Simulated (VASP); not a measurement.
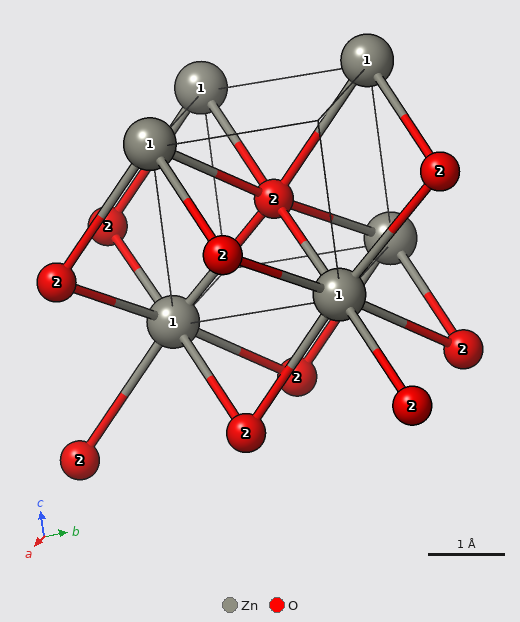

**Figure 1.** The input geometry (ball-and-stick view of the reduced cell, seen slightly off an axis; bonded neighbours outside the cell are drawn too; atoms are numbered from 1 in the order of the input).

## Polarization calculation, with input and output: ZnO

ZnO (P1, 2 atoms in the cell), computed with Kohn-Sham DFT of a periodic cell, PBE, VASP PAW PBE potentials, recommended, no spin polarisation (VASP 6.6.1).

The structure derives from a Materials Project entry. It belongs to a series of runs on one base structure; here: all atoms moved at random, sigma 0.1 A a component, cell strained at random, sigma 0.03.

INCAR
```
ALGO     = Fast           # electronic algorithm
EDIFF    = 1E-6           # SCF threshold, eV
ENCUT    = 520            # plane-wave cutoff, eV
GGA      = PE             # functional
ISIF     = 2              # what is computed and relaxed
ISMEAR   = 0              # smearing method
LASPH    = T              # aspherical terms in the spheres
LCALCPOL = T            
LCHARG   = F              # write CHGCAR
LREAL    = F              # projectors in reciprocal space
LWAVE    = F              # write WAVECAR
NELM     = 100            # most SCF steps
PREC     = Accurate       # precision mode
SIGMA    = 0.02           # smearing width, eV
```

KPOINTS
```
k-points
0
Gamma
  10 10 10
```

POSCAR
```
ZnO
1.0
   -0.0779554800      2.1600576500      2.1802640100
    2.1597757900     -0.1103616900      2.2126702200
    2.1237086700      2.1563967300     -0.0742945600
Zn O
1 1
Direct
    0.9845877400      0.0168589400      0.9781076000
    0.5154122600      0.4831410600      0.5218924000
```

Machine: 1 thread of Intel Xeon (Sapphire Rapids), 360 GiB of memory available, shared host.

Launched with:
```bash
cat potpaw_PBE.64/Zn/POTCAR potpaw_PBE.64/O/POTCAR > POTCAR
mpirun -np 1 vasp_std > vasp.out
```

OSZICAR
```
N       E                     dE             d eps       ncg     rms          rms(c)
DAV:   1     0.101451115729E+03    0.10145E+03   -0.10069E+04 13368   0.208E+03
DAV:   2    -0.369450151063E+01   -0.10515E+03   -0.97057E+02 14489   0.331E+02
DAV:   3    -0.100602812111E+02   -0.63658E+01   -0.63263E+01 14409   0.876E+01
DAV:   4    -0.101062193125E+02   -0.45938E-01   -0.45927E-01 14314   0.753E+00
DAV:   5    -0.101064056598E+02   -0.18635E-03   -0.18635E-03 13984   0.474E-01    0.868E+00
RMM:   6    -0.863754163968E+01    0.14689E+01   -0.37112E+00 14535   0.163E+01    0.633E+00
RMM:   7    -0.858052133235E+01    0.57020E-01   -0.36105E-01 14584   0.854E+00    0.268E+00
RMM:   8    -0.856045561292E+01    0.20066E-01   -0.28762E-02 14802   0.180E+00    0.112E+00
RMM:   9    -0.855829943694E+01    0.21562E-02   -0.10630E-02 15262   0.170E+00    0.171E-01
RMM:  10    -0.855802711221E+01    0.27232E-03   -0.15537E-03 15908   0.444E-01    0.435E-02
RMM:  11    -0.855809909180E+01   -0.71980E-04   -0.59969E-04 15318   0.368E-01    0.382E-02
RMM:  12    -0.855806838224E+01    0.30710E-04   -0.13669E-04 16029   0.167E-01    0.124E-02
RMM:  13    -0.855806836047E+01    0.21773E-07   -0.12774E-05 15594   0.406E-02    0.494E-03
RMM:  14    -0.855806853266E+01   -0.17219E-06   -0.16534E-06  9608   0.149E-02
   1 F= -.85580685E+01 E0= -.85580685E+01  d E =-.957325E-38
```

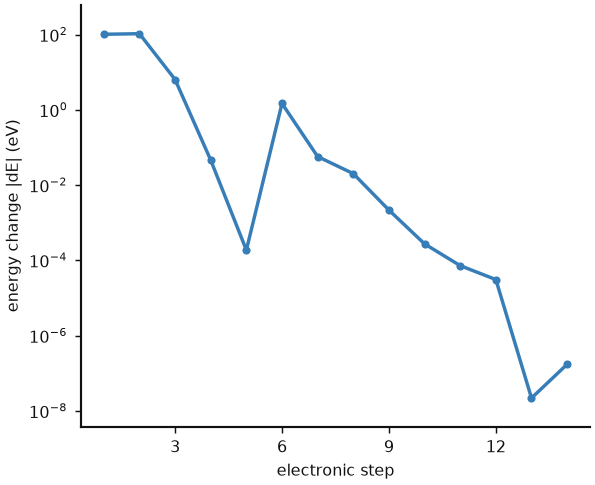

**Figure 2.** Convergence of the self-consistent field: energy change |dE| against the electronic step. It takes 14 electronic steps. The density is held fixed in the first few steps, and dE rises again when its update begins.

Parts of OUTCAR
```
EDIFF = 1E-6
   ENCUT = 520
   GGA = PE
   ISIF = 2
   ISMEAR = 0
   LASPH = T
   LREAL = F
   NELM = 100
   PREC = Accurate

 ion  position               nearest neighbor table
   1  0.985  0.017  0.978-   2 2.05   2 2.17   2 2.20   2 2.23   2 2.26   2 2.38
   2  0.515  0.483  0.522-   1 2.05   1 2.17   1 2.20   1 2.23   1 2.26   1 2.38

  LATTYP: Found a triclinic cell.
 ALAT       =     5.4356227816
 B/A-ratio  =     0.5797402664
 C/A-ratio  =     0.8149148248
 COS(alpha) =     0.0019115387
 COS(beta)  =     0.3889575424
 COS(gamma) =     0.8771932171

  Lattice vectors:

 A1 = (   2.2796196300,  -2.1637185700,  -4.4348225800)
 A2 = (   2.2016641500,  -0.0036609200,  -2.2545585700)
 A3 = (   0.1140226000,  -4.4268160700,   0.1067007700)

Analysis of symmetry for initial positions (statically):
=====================================================================
 Subroutine PRICEL returns:
 Original cell was already a primitive cell.

 Routine SETGRP: Setting up the symmetry group for a
 triclinic supercell.

 Subroutine GETGRP returns: Found  1 space group operations
 (whereof  1 operations were pure point group operations)
 out of a pool of  2 trial point group operations.

The static configuration has the point symmetry C_1 .

Analysis of symmetry for dynamics (positions and initial velocities):
=====================================================================
 Subroutine PRICEL returns:
 Original cell was already a primitive cell.

 Routine SETGRP: Setting up the symmetry group for a
 triclinic supercell.

 Subroutine GETGRP returns: Found  1 space group operations
 (whereof  1 operations were pure point group operations)
 out of a pool of  2 trial point group operations.

The dynamic configuration has the point symmetry C_1 .

 Subroutine INISYM returns: Found  1 space group operations
 (whereof  1 operations are pure point group operations),
 and found     1 'primitive' translations

----------------------------------------------------------------------------------------

                                     Primitive cell

  volume of cell :      21.5334

  direct lattice vectors                    reciprocal lattice vectors
    -0.077955480  2.160057650  2.180264010    -0.221200420  0.225673982  0.227168545
     2.159775790 -0.110361690  2.212670220     0.225788604 -0.214757328  0.220840075
     2.123708670  2.156396730 -0.074294560     0.233131531  0.226688438 -0.216251891

  length of vectors
     3.070094015  3.093981362  3.027491545     0.389183659  0.381931332  0.390516119

  position of ions in fractional coordinates (direct lattice)
     0.984587740  0.016858940  0.978107600
     0.515412260  0.483141060  0.521892400

  ion indices of the primitive-cell ions
   primitive index   ion index
                 1           1
                 2           2

----------------------------------------------------------------------------------------

 KPOINTS: k-points

Automatic generation of k-mesh.
 Grid dimensions read from file:
 generate k-points for:   10   10   10

 Generating k-lattice:

  Cartesian coordinates                     Fractional coordinates (reciprocal lattice)
    -0.022120042  0.022567398  0.022716855     0.100000000  0.000000000  0.000000000
     0.022578860 -0.021475733  0.022084008     0.000000000  0.100000000 -0.000000000
     0.023313153  0.022668844 -0.021625189     0.000000000 -0.000000000  0.100000000

  Length of vectors
     0.038918366  0.038193133  0.039051612

  Shift w.r.t. Gamma in fractional coordinates (k-lattice)
     0.000000000  0.000000000  0.000000000

 Subroutine IBZKPT returns following result:
 ===========================================

 Found    504 irreducible k-points:

 Following reciprocal coordinates:
            Coordinates               Weight
  0.000000  0.000000  0.000000      1.000000
  0.100000 -0.000000 -0.000000      2.000000
  0.200000 -0.000000 -0.000000      2.000000
  0.300000 -0.000000  0.000000      2.000000
  0.400000 -0.000000  0.000000      2.000000
  0.500000 -0.000000  0.000000      1.000000
  0.000000  0.100000 -0.000000      2.000000
  0.100000  0.100000 -0.000000      2.000000
  0.200000  0.100000 -0.000000      2.000000
  0.300000  0.100000 -0.000000      2.000000
  0.400000  0.100000 -0.000000      2.000000
  0.500000  0.100000 -0.000000      2.000000
 -0.400000  0.100000 -0.000000      2.000000
 -0.300000  0.100000  0.000000      2.000000
 -0.200000  0.100000 -0.000000      2.000000
 -0.100000  0.100000  0.000000      2.000000
  0.000000  0.200000 -0.000000      2.000000
  0.100000  0.200000 -0.000000      2.000000
  0.200000  0.200000 -0.000000      2.000000
  0.300000  0.200000  0.000000      2.000000
  0.400000  0.200000  0.000000      2.000000
  0.500000  0.200000 -0.000000      2.000000
 -0.400000  0.200000  0.000000      2.000000
 -0.300000  0.200000 -0.000000      2.000000
 [... further k-points ...]
   k-points           NKPTS =    504   k-points in BZ     NKDIM =    504   number of bands    NBANDS=     13
   number of dos      NEDOS =    301   number of ions     NIONS =      2
   total plane-waves  NPLWV =  13824
   dimension x,y,z NGX =    24 NGY =   24 NGZ =   24
   dimension x,y,z NGXF=    48 NGYF=   48 NGZF=   48
   ions per type =               1   1
   NGX,Y,Z   is equivalent  to a cutoff of  13.00, 12.90, 13.18 a.u.
   NGXF,Y,Z  is equivalent  to a cutoff of  25.99, 25.79, 26.36 a.u.
 SYSTEM =  unknown system
   PREC   = accura    normal or accurate (medium, high low for compatibility)
   ISTART =      0    job   : 0-new  1-cont  2-samecut
   ICHARG =      2    charge: 1-file 2-atom 10-const
   ISPIN  =      1    spin polarized calculation?
   LNONCOLLINEAR =      F non collinear calculations
   LSORBIT =      F    spin-orbit coupling
   LASPH  =      T    aspherical Exc in radial PAW
   ENCUT  =  520.0 eV  38.22 Ry    6.18 a.u.   5.71  5.75  5.63*2*pi/ulx,y,z
   NELM   =    100;   NELMIN=  2; NELMDL= -5     # of ELM steps
   EDIFF  = 0.1E-05   stopping-criterion for ELM
   LREAL  =      F    real-space projection
   EDIFFG = 0.1E-04   stopping-criterion for IOM
   NSW    =      0    number of steps for IOM
   IBRION =     -1    ionic relax: 0-MD 1-quasi-New 2-CG
   NFREE  =      0    steps in history (QN), initial steepest desc. (CG)
   ISIF   =      2    stress and relaxation
   ISYM   =      2    0-nonsym 1-usesym 2-fastsym
   POTIM  = 0.5000    time-step for ionic-motion
   TEBEG  =    0.0;   TEEND  =   0.0 temperature during run
   PSTRESS=    0.0 pullay stress
   NELECT =      18.0000    total number of electrons
   NUPDOWN=      -1.0000    fix difference up-down
   EMIN   =  10.00;   EMAX   =-10.00  energy-range for DOS
   EFERMI =   0.00;   METHOD = LEGACY
   ISMEAR =     0;   SIGMA  =   0.02  broadening in eV -4-tet -1-fermi 0-gaus
   EFERMI_NEDOS =   21; number of points for ismear=-14 and -15
   IALGO  =     68    algorithm
   IMIX   =      4    mixing-type and parameters
     AMIX     =   0.40;   BMIX     =  1.00
     AMIX_MAG =   1.60;   BMIX_MAG =  1.00
  volume/ion in A,a.u.               =      10.77        72.66
  Fermi-wavevector in a.u.,A,eV,Ry     =   1.542156  2.914251 32.357970  2.378244
  Thomas-Fermi vector in A             =   2.648000
   LORBIT       =      0    0 simple, 1 ext, 2 COOP (PROOUT), +10 PAW based schemes
   GGA     = PE    functional components
   LHFCALC =     F    Hartree Fock is set to
   AEXX    =    0.0000 exact exchange contribution
   IVDW    =     0    specifies the selected vdW correction
   LEPSILON=     F    determine dielectric tensor
   LRPA    =     F    only Hartree local field effects (RPA)
   LRPA       =     F
 non-spin polarized calculation
 RMM-DIIS sequential band-by-band and
 Gauss-broadening in eV      SIGMA  =   0.02
  energy-cutoff  :      520.00
  volume of cell :       21.53
 maximum number of plane-waves:       590
   NGX = 11   NGY = 11   NGZ = 11

 number of electron      17.9999997 magnetization

 Free energy of the ion-electron system (eV)
  ---------------------------------------------------
  ext. energy  EPLUGINS =         0.00000000
  ---------------------------------------------------
  free energy    TOTEN  =        -8.55806853 eV

  energy without entropy =       -8.55806853  energy(sigma->0) =       -8.55806853

 E-fermi :   2.0262     XC(G=0): -11.7616     alpha+bet : -8.7349

 val. band max:        1.8516691401   @ k =   0.0000   0.5000   0.0000
 cond. band min:       2.2583862469   @ k =   0.0000   0.0000   0.0000
 fundamental gap:      0.4067171068
 Fermi energy:         2.0261967342

 k-point     1 :       0.0000    0.0000    0.0000
  band No.  band energies     occupation
      1     -15.9992      2.00000
      2      -3.0368      2.00000
      3      -3.0025      2.00000
      4      -2.9205      2.00000
      5      -2.8921      2.00000
      6      -2.7499      2.00000
      7       0.6370      2.00000
      8       0.8066      2.00000
      9       1.1322      2.00000
     10       2.2584      0.00000
     11      18.1486      0.00000
     12      18.4722      0.00000
     13      19.2439      0.00000

 k-point     2 :       0.1000   -0.0000   -0.0000
  band No.  band energies     occupation
      1     -15.9096      2.00000
      2      -3.1455      2.00000
      3      -3.0054      2.00000
      4      -2.9334      2.00000
      5      -2.8913      2.00000
      6      -2.8000      2.00000
      7      -0.1276      2.00000
      8       0.8421      2.00000
      9       1.1549      2.00000
     10       3.2480      0.00000
     11      16.1117      0.00000
     12      17.7437      0.00000
     13      18.7794      0.00000

 k-point     3 :       0.2000   -0.0000   -0.0000
  band No.  band energies     occupation
      1     -15.6641      2.00000
      2      -3.4640      2.00000
      3      -3.1708      2.00000
      4      -3.0479      2.00000
      5      -2.8243      2.00000
      6      -2.7948      2.00000
      7      -1.1712      2.00000
      8       1.0998      2.00000
      9       1.3535      2.00000
     10       4.6625      0.00000
     11      13.6307      0.00000
     12      16.4238      0.00000
     13      17.4586      0.00000

 k-point     4 :       0.3000   -0.0000    0.0000
  band No.  band energies     occupation
      1     -15.3349      2.00000
      2      -4.0204      2.00000
      3      -3.4412      2.00000
      4      -3.2677      2.00000
      5      -2.7324      2.00000
      6      -2.7081      2.00000
      7      -1.6809      2.00000
      8       1.3912      2.00000
      9       1.5866      2.00000
     10       5.9233      0.00000
     11      11.6659      0.00000
     12      15.1511      0.00000
     13      16.1840      0.00000

 k-point     5 :       0.4000   -0.0000    0.0000
  band No.  band energies     occupation
      1     -15.0427      2.00000
      2      -4.6143      2.00000
      3      -3.6451      2.00000
      4      -3.4423      2.00000
      5      -2.6554      2.00000
      6      -2.6336      2.00000
      7      -1.7834      2.00000
      8       1.6085      2.00000
      9       1.7650      2.00000
     10       6.8260      0.00000
     11      10.3741      0.00000
     12      14.2903      0.00000
     13      15.3312      0.00000

 [... the levels of 18 k-points are left out ...]

 k-point    24 :      -0.3000    0.2000   -0.0000
  band No.  band energies     occupation
      1     -15.0092      2.00000
      2      -4.3154      2.00000
      3      -3.4840      2.00000
      4      -3.3746      2.00000
      5      -2.6989      2.00000
      6      -2.6029      2.00000
      7      -1.5786      2.00000
      8      -0.0421      2.00000
      9       1.7607      2.00000
     10       7.8946      0.00000
     11      10.7722      0.00000
     12      12.2843      0.00000
     13      15.7301      0.00000

 [... further k-points ...]

------------------------ aborting loop because EDIFF is reached ----------------------------------------

            Ionic dipole moment: p[ion]=(     0.28879   -13.77461     0.35206 ) |e| Angst

 Total electronic dipole moment: p[elc]=(     0.01694     0.09367     0.00134 ) |e| Angst

  FORCE on cell =-STRESS in cart. coord.  units (eV):
  Direction    XX          YY          ZZ          XY          YZ          ZX
  --------------------------------------------------------------------------------------
  -------------------------------------------------------------------------------------
  Total       -1.0215919     -0.3351091     -1.1323537      0.5333678      0.4641029      0.1630201
  in kB      -76.0108437    -24.9335641    -84.2519970     39.6848635     34.5312614     12.1294024
  external PRESSURE =     -61.7321349 kB  Pullay stress =       0.0000000 kB

 VOLUME and BASIS-vectors are now :
 -----------------------------------------------------------------------------
  energy-cutoff  :      520.00
  volume of cell :       21.53
      direct lattice vectors                 reciprocal lattice vectors
    -0.077955480  2.160057650  2.180264010    -0.221200420  0.225673982  0.227168545
     2.159775790 -0.110361690  2.212670220     0.225788604 -0.214757328  0.220840075
     2.123708670  2.156396730 -0.074294560     0.233131531  0.226688438 -0.216251891

 POSITION                                       TOTAL-FORCE (eV/Angst)
 -----------------------------------------------------------------------------------
      2.03687      4.23409      2.11130         0.012720      0.272263     -0.006517
      2.11164      2.18541      2.15399        -0.012720     -0.272263      0.006517
 -----------------------------------------------------------------------------------
    total drift:                               -0.000548      0.000225      0.000535

  FREE ENERGIE OF THE ION-ELECTRON SYSTEM (eV)
  ---------------------------------------------------
  free  energy   TOTEN  =        -8.5580685327 eV

  energy  without entropy=       -8.5580685327  energy(sigma->0) =       -8.55806853
```

CONTCAR
```
ZnO
   1.00000000000000
    -0.0779554800000000    2.1600576500000002    2.1802640100000001
     2.1597757899999999   -0.1103616900000000    2.2126702200000001
     2.1237086700000001    2.1563967300000000   -0.0742945600000000
  Zn              O
     1     1
Direct
     0.9845877400000020    0.0168589399999988    0.9781076000000013
     0.5154122599999980    0.4831410600000012    0.5218923999999987

  0.00000000E+00  0.00000000E+00  0.00000000E+00
  0.00000000E+00  0.00000000E+00  0.00000000E+00
```

Results in brief

| quantity | value |
| --- | --- |
| outcome | converged |
| space group (tolerance 0.01 Å) | P1 (1) |
| electrons treated | 18 |
| Fermi energy of the self-consistent step | 2.026 eV |
| wall time | 97 s |
| peak memory | 0.29 GiB |
